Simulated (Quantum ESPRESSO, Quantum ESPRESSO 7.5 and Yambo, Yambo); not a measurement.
# Mg2Ge (Fm-3m): G0W0 on several meshes in Yambo

How does the mesh move the gap of Mg2Ge (Fm-3m)?

Calculated with Quantum ESPRESSO 7.5 and Yambo 5.3.0; PBE and many-body steps on it, plane waves.

The database entry behind the starting cell differs from later determinations by our own check (0.1 to 0.3 % short, probably kX units), so it need not match the best structure at ambient conditions.

## (1) The starting structure

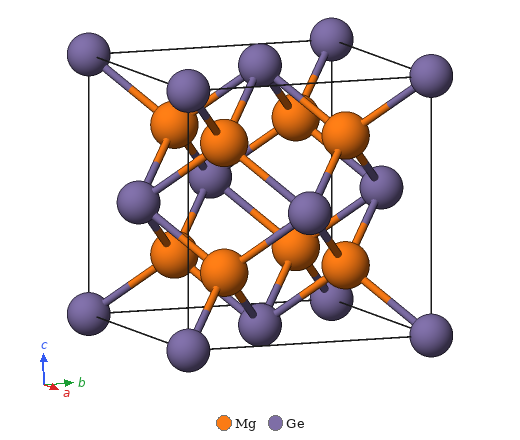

The cell as given, slightly off an axis (magnesium orange, germanium purple). This picture shows the conventional cell, with its axes. Some periodic images of atoms are drawn too.

The cell and positions come from the Crystallography Open Database and are kept as given unless a step says otherwise.

## (2) Empty states on the mesh, 4×4×4 mesh, 291 bands

This step: Quantum ESPRESSO 7.5; DFT, PBE, plane waves, norm-conserving pseudopotentials.

The sums over transitions need many empty states on a uniform mesh; this step solves for them.

Contents of pw.in:

```
&control
  calculation = 'nscf'
  prefix = 'x'
  outdir = 'o'
  pseudo_dir = 'pseudo'
/
&system
  ibrav = 0
  nat = 3
  ntyp = 2
  ecutwfc = 116.0
  nbnd = 291
  force_symmorphic = .true.
/
&electrons
  conv_thr = 1e-9
  electron_maxstep = 80
  diago_full_acc = .true.
  diago_thr_init = 5e-6
/
ATOMIC_SPECIES
  Mg 24.305 Mg.upf
  Ge 72.63 Ge.upf
CELL_PARAMETERS angstrom
  0.0000000000 3.1890000000 3.1890000000
  3.1890000000 0.0000000000 3.1890000000
  3.1890000000 3.1890000000 -0.0000000000
ATOMIC_POSITIONS crystal
  Mg 0.2500000000 0.2500000000 0.2500000000
  Mg 0.7500000000 0.7500000000 0.7500000000
  Ge 0.0000000000 0.0000000000 0.0000000000
K_POINTS automatic
  4 4 4 0 0 0
```

The run is started by

```
> OMP_NUM_THREADS=1 mpirun -n 4 pw.x -nk 4 -in pw.in > pw.out
```

The program printed:

```text
Program PWSCF v.7.5 starts

     This program is part of the open-source Quantum ESPRESSO suite
     for quantum simulation of materials; please cite
         "P. Giannozzi et al., J. Phys.:Condens. Matter 21 395502 (2009);
         "P. Giannozzi et al., J. Phys.:Condens. Matter 29 465901 (2017);
         "P. Giannozzi et al., J. Chem. Phys. 152 154105 (2020);
     in publications or presentations arising from this work. More details at

     Atomic positions and unit cell read from directory:
     o/x.save/

     Message from routine setup:
[...]
51.2502  51.5717  51.5717  51.8001  51.9257  51.9257  52.5018  52.5018
     [... 25 further rows ...]
   143.8331 144.2251 144.2251 145.1304 145.7524 145.7524 146.8001 148.0562
   148.0562 148.8229 148.8229

          k = 0.3536 0.0000 0.0000 (  9229 PWs)   bands (ev):

     [... further k-points ...]

     highest occupied, lowest unoccupied level (ev):     7.5212    7.6559

     XML data file, pseudopotentials, collected wavefunctions

=------------------------------------------------------------------------------=
   JOB DONE.
=------------------------------------------------------------------------------=
```

Wall time 49 s (4 MPI ranks of Arm Neoverse V2, shared host); peak memory 1.1 GiB.

This step gave:

* gap: 0.1347 eV
* k of the valence top: 0, 0, 0
* k of the conduction bottom: 0, -0.5, -0.5
* least direct gap: 1.045 eV
* k points computed: 8
* lowest point of the top converged band, above the valence top: 137.0918 eV

On this mesh the gap is 0.135 eV.

The density comes from a self-consistent run that is not shown.

## (3) Conversion and set-up

This step: Yambo 5.3.0; conversion and set-up on PBE, plane waves, norm-conserving pseudopotentials.

The states are converted to the many-body program's format and the q mesh is built.

The run is started by

```
> (cd o/x.save; p2y > p2y.log; mv SAVE ../..); yambo > setup.log
```

The program printed:

```text
 Yambo, version 5.3.0

 [02] CORE Variables Setup
 =========================

  [02.01] Unit cells
  ==================

  Cell kind             :  FCC
  Atoms in the cell     :  Mg  Ge
  number of Mg atoms    :  2
  number of Ge atoms    :  1

  List of atomic masses
  Mass of Mg    :  24.30500
  Mass of Ge    :  72.63000

  List of atomic coordinates    : [cc]
  Mg1       :  3.013168  3.013168  3.013168  order 1
  Mg2       :  9.039505  9.039505  9.039505  order 2
  Ge1       :  0.000000  0.000000  0.000000  order 3

[...]
==========================================

 IBZ Q-points                                      :   8
 BZ  Q-points                                      :   64

 K/Q-points units:
 rlu = crystal or reduced units; cc = cartesian coordinates; iku = interal k-units

 Q [1]          [rlu]:  0.000000  0.000000  0.000000
 Q [2]          [rlu]: -0.35706E-16 -0.79505E-17  0.25000
 Q [3]          [rlu]:  0.15901E-16  0.15901E-16 -0.50000
[...]
Q [7]          [rlu]:  0.20865E-16 -0.50000     -0.50000
 Q [8]          [rlu]:  0.250000 -0.500000 -0.250000

  [03.01] X indexes
  =================

   [03.01.01] Sigma indexes
   ========================

 [06] Game Over & Game summary
```

## (4) 4×4×4

G0W0 replaces the xc potential by the self-energy, built once from these orbitals. Only a window of levels is corrected, while the sums run over the empty bands that the input names.

This step: G0W0 on PBE, plane waves, norm-conserving pseudopotentials.

Contents of gw2.in:

```
HF_and_locXC
gw0
dyson
ppa
em1d
rim_cut
RandQpts= 1000000
RandGvec= 1 RL
EXXRLvcs= 116 Ry
VXCRLvcs= 464 Ry
Chimod= "HARTREE"
% BndsRnXp
 1 | 131 |
%
NGsBlkXp= 11.5 Ry
% LongDrXp
 1 | 1 | 1 |
%
% GbndRnge
 1 | 131 |
%
DysSolver= "n"
ExtendOut
PPAPntXp= 27.21138 eV
% QPkrange
 1 | 1 | 20 | 23 |
 7 | 7 | 20 | 23 |
%
```

The run is started by

```
> OMP_NUM_THREADS=1 mpirun -n 4 yambo -F gw2.in -J gw2 -C gw2 > gw2.log
```

The program printed:

```text
 Yambo, version 5.3.0

 [02] CORE Variables Setup
 =========================

  [... cell, symmetries and grids as in the set-up ...]

  [02.05] Energies & Occupations
  ==============================

  [X] === General ===
  [X] Electronic Temperature                        :  0.000000  0.000000 [eV K]
  [X] Bosonic    Temperature                        :  0.000000  0.000000 [eV K]
  [X] Finite Temperature mode                       : no
  [X] El. density                                   :  0.64752E+24 [cm-3]
  [X] Fermi Level                                   :  7.521219 [eV]

  [X] === Gaps and Widths ===
  [X] Conduction Band Min                           :  0.134711 [eV]
  [X] Valence Band Max                              :  0.000000 [eV]
  [X] Filled Bands                                  :  21
  [X] Empty Bands                                   :   22  291
  [X] Direct Gap                                    :  1.045468 [eV]
  [X] Direct Gap localized at k                     :  1
  [X] Indirect Gap                                  :  0.134711 [eV]
  [X] Indirect Gap between kpts                     :   1   7
  [X] Last valence band width                       :  2.717375 [eV]
  [X] 1st conduction band width                     :  2.645847 [eV]

 [03] Transferred momenta grid and indexing
 ==========================================

 IBZ Q-points                                      :   8
 BZ  Q-points                                      :   64

 K/Q-points units:
 rlu = crystal or reduced units; cc = cartesian coordinates; iku = interal k-units

 Q [1]          [rlu]:  0.000000  0.000000  0.000000
 Q [2]          [rlu]: -0.35706E-16 -0.79505E-17  0.25000
 Q [3]          [rlu]:  0.15901E-16  0.15901E-16 -0.50000
 Q [4]          [rlu]: -0.10433E-16  0.25000      0.25000
 Q [5]          [rlu]: -0.12489E-16  0.25000      0.50000
 Q [6]          [rlu]:  0.13632E-16  0.25000     -0.25000
 Q [7]          [rlu]:  0.20865E-16 -0.50000     -0.50000
 Q [8]          [rlu]:  0.250000 -0.500000 -0.250000

 [04] Coloumb potential Random Integration (RIM)
 ===============================================

  [04.01] RIM initialization
  ==========================

  * Diagonal components only detected *

  8 x (sBL volume)        :  0.070837 [a.u.]
  sBZ random points       :  1000000
  Points outside the sBZ  :   7968281
  RL volume               :  0.566695 [a.u.]
  Integrated volume       :  0.568951 [a.u.]

  [04.02] RIM integrals
  =====================

  Gamma point sphere radius             :  0.075053 [a.u.]
  Points outside the sphere             :   800476
  [Int_sBZ(q=0) 1/q^2]*(Vol_sBZ)^(-1/3) =:  7.776341
                                 should be <:  7.795600

  Summary of Coulomb integrals for non-metallic bands |Q|[au] RIM/Bare

  Q [1] 0.100000E-4 0.997530 * Q [2] 0.225734 1.069186
  Q [4] 0.260655 1.068537 * Q [6] 0.368622 1.029949
  Q [5] 0.432248 1.023412 * Q [3] 0.451468 1.020404
  Q [7] 0.521311 1.016961 * Q [8] 0.582843 1.014075

 [WARNING] [Xp] User bands 1-131 break level degeneracy

 [05] Dipoles
 ============

  [05.01] Setup: observables and procedures
  =========================================

 [06] Dynamic Dielectric Matrix (PPA)
 ====================================

 [WR./gw2//ndb.pp]---------------------------------------------------------------
  Brillouin Zone Q/K grids (IBZ/BZ)                :    8   64    8   64
  RL vectors                                       :  10849 [WF]
  Coulomb cutoff potential                         : none
  Electronic Temperature                           :  0.000000 [K]
  Bosonic    Temperature                           :  0.000000 [K]
  PPA    diel. fun.  energies                      : Perdew, Burke & Ernzerhof(X)+Perdew, Burke & Ernzerhof(C)
  wavefunctions                                    : Perdew, Burke & Ernzerhof(X)+Perdew, Burke & Ernzerhof(C)
  Global Gauge                                     : length
  X matrix size                                    :   339
  X band range                                     :    1  131
  X e/h energy range                               : -1.000000 -1.000000 [eV]
  X Time ordering                                  : R
  X Hxc Kernel                                     : HARTREE
  X Drude frequency                                :  0.000000  0.000000
  X poles                                          :  100.0000 [o/o]
  RL vectors in the sum                            :  10849
  [r,Vnl] included                                 : yes
  Field direction                                  :  0.577350E-5  0.577350E-5  0.577350E-5
  BZ energy Double Grid                            : no
  BZ energy DbGd points                            : 0
  BZ Q point size factor                           : -1.000000
  X Optical Averaged directions                    : none

 [07] Local Exchange-Correlation + Non-Local Fock
 ================================================

 [VXC] Plane waves :   74129
 [EXS] Plane waves :   9305

 QP @ state[ 1 ] K range:  1  1
 QP @ state[ 1 ] b range:  20  23
 QP @ state[ 2 ] K range:   7   7
 QP @ state[ 2 ] b range:  20  23

 [xc] Functional : Perdew, Burke & Ernzerhof(X)+Perdew, Burke & Ernzerhof(C)
 [xc] LIBXC used to calculate xc functional
  PP Number of Atomic Species                      :  2
  NLCC RL compoments                               :   74129
  PP Number of Atomic Species                      :  2
  NLCC RL compoments                               :   74129

 [xc] E_xc :  -39.00944 [Ha]
      E_xc :  -78.01889 [Ry]

  Local XC kind (lXC) : Perdew, Burke & Ernzerhof(X)+Perdew, Burke & Ernzerhof(C)
  Non-Local XC kind (nlXC) : Hartree-Fock

  Corrections @ K [1] :  [eV]
 <20|nlXC|20> = -12.52085 -0.42756E-17 <20|lXC|20> = -11.37913  0.23589E-16
 <21|nlXC|21> = -12.52091 -0.25586E-17 <21|lXC|21> = -11.37913 -0.82564E-16
 <22|nlXC|22> = -7.403091  0.70100E-17 <22|lXC|22> = -11.24699 -0.94338E-16
 <23|nlXC|23> = -5.742571  0.18099E-17 <23|lXC|23> = -9.833212  0.37765E-15

  Corrections @ K [7] :  [eV]
 <20|nlXC|20> = -12.55217 -0.37150E-18 <20|lXC|20> = -10.54796  0.41340E-16
 <21|nlXC|21> = -12.55218 -0.11514E-16 <21|lXC|21> = -10.54796  0.71040E-16
 <22|nlXC|22> = -4.872868 -0.59898E-17 <22|lXC|22> = -8.133529  0.70808E-16
 <23|nlXC|23> = -6.268955 -0.14700E-17 <23|lXC|23> = -9.742905  0.41303E-16

 [08] Dyson equation: Newton solver
 ==================================

  [08.01] G0W0 (W PPA)
  ====================

  [  GW  ] Bands range     :    1  131
  [GW/PPA] G damping       :  0.100000 [eV]

  QP @ state[ 1 ] K range:  1  1
  QP @ state[ 1 ] b range:  20  23
  QP @ state[ 2 ] K range:   7   7
  QP @ state[ 2 ] b range:  20  23

   Sc/G bands                                       :    1  131
   Sc/G damping                                     :  0.100000 ev
   Sc bands terminator                              : no
   Sx RL components                                 :   9305

   QP @ state[ 1 ] K range                          :  1  1
   QP @ state[ 1 ] b range                          :  20  23
   QP @ state[ 2 ] K range                          :   7   7
   QP @ state[ 2 ] b range                          :  20  23
   GF energies kind                                 : Perdew, Burke & Ernzerhof(X)+Perdew, Burke & Ernzerhof(C)
   GF WF`s kind                                     : Perdew, Burke & Ernzerhof(X)+Perdew, Burke & Ernzerhof(C)
   Xs energies kind                                 : Perdew, Burke & Ernzerhof(X)+Perdew, Burke & Ernzerhof(C)
   Xs WF`s kind                                     : Perdew, Burke & Ernzerhof(X)+Perdew, Burke & Ernzerhof(C)

 [11] Game Over & Game summary
```

Numbers from this step:

```yaml
g0w0_gap_on_the_points_computed: 0.4506 eV
starting_gap_on_the_mesh: 0.1347 eV
k_of_the_valence_top: 0, 0, 0
k_of_the_conduction_bottom: 0, -0.5, -0.5
least_direct_g0w0_gap_on_the_computed_points: 1.621 eV
z_at_the_valence_top: 0.7764
z_at_the_conduction_bottom: 0.7888
```

The gap on the mesh goes from 0.13 eV to 0.45 eV, a correction of +0.32 eV.

## (5) Empty states on the mesh, 2×2×2 mesh, 131 bands

This step: Quantum ESPRESSO 7.5; DFT, PBE, plane waves, norm-conserving pseudopotentials.

Edit pw.in of step 2 so:

```diff
@@ -11,3 +11,3 @@
   ecutwfc = 116.0
-  nbnd = 291
+  nbnd = 131
   force_symmorphic = .true.
@@ -32,2 +32,2 @@
 K_POINTS automatic
-  4 4 4 0 0 0
+  2 2 2 0 0 0
```

The run is started by

```
> OMP_NUM_THREADS=1 mpirun -n 4 pw.x -nk 4 -in pw.in > pw.out
```

The program printed:

```text
[banner, memory and clock lines left out]
Program PWSCF v.7.5 starts

     Atomic positions and unit cell read from directory:
     o/x.save/

     Message from routine setup:
     using ibrav=0 with symmetry is DISCOURAGED, use correct ibrav instead

     Message from routine divide_et_impera:
     suboptimal parallelization: some nodes have no k-points

     G-vector sticks info

     bravais-lattice index     =            0
     lattice parameter (alat)  =       8.5225  a.u.
     unit-cell volume          =     437.7137 (a.u.)^3
     number of atoms/cell      =            3
[...]
-155.2769-102.4054-102.4054-102.4054 -68.6285 -68.6285 -35.4012 -35.4009
[...]
[... 5 further rows ...]
[...]
81.1322  82.0187  82.0219

          k =-0.7071 0.0000 0.0000 (  9272 PWs)   bands (ev):

  -155.2769-102.4054-102.4054-102.4054 -68.6289 -68.6280 -35.4111 -35.4092
[...]
50.0977  50.6510  50.6510  50.8859  51.1455  51.1682  51.1682  52.1172
     [... 5 further rows ...]
    75.7544  75.9715  76.0239  76.9839  77.9154  78.1797  78.9671  78.9671
    79.8970  80.4615  80.4615

     highest occupied, lowest unoccupied level (ev):     7.5212    7.6559

     XML data file, pseudopotentials, collected wavefunctions
```

The job ended after 7.8 s (4 MPI ranks; peak memory 0.57 GiB; 31 s of CPU time).

Numbers from this step:

| Property | Result |
| --- | --- |
| gap | 0.1347 eV |
| k of the valence top | 0, 0, 0 |
| k of the conduction bottom | 0, -0.5, -0.5 |
| least direct gap | 1.045 eV |
| k points computed | 3 |
| lowest point of the top converged band, above the valence top | 72.9403 eV |

On this mesh the gap is 0.135 eV.

(Part 1 of 2 ends here.)

[Paths, hosts, dates, memory and timing lines, banners, echoed tables and standing remarks are left out of the program output.]

[Logs are printed without paths, hosts, clocks, repeated set-up lines and the standing remarks that a program may print on its own settings, such as how far it seeks lower states.]

[Runs of the session that timed out or met a known fault of the program may be left out.]

[Hosts, paths, dates, database ids (printed as entryN), source tags and the programs' standing remarks are cut or masked in the printed files.]
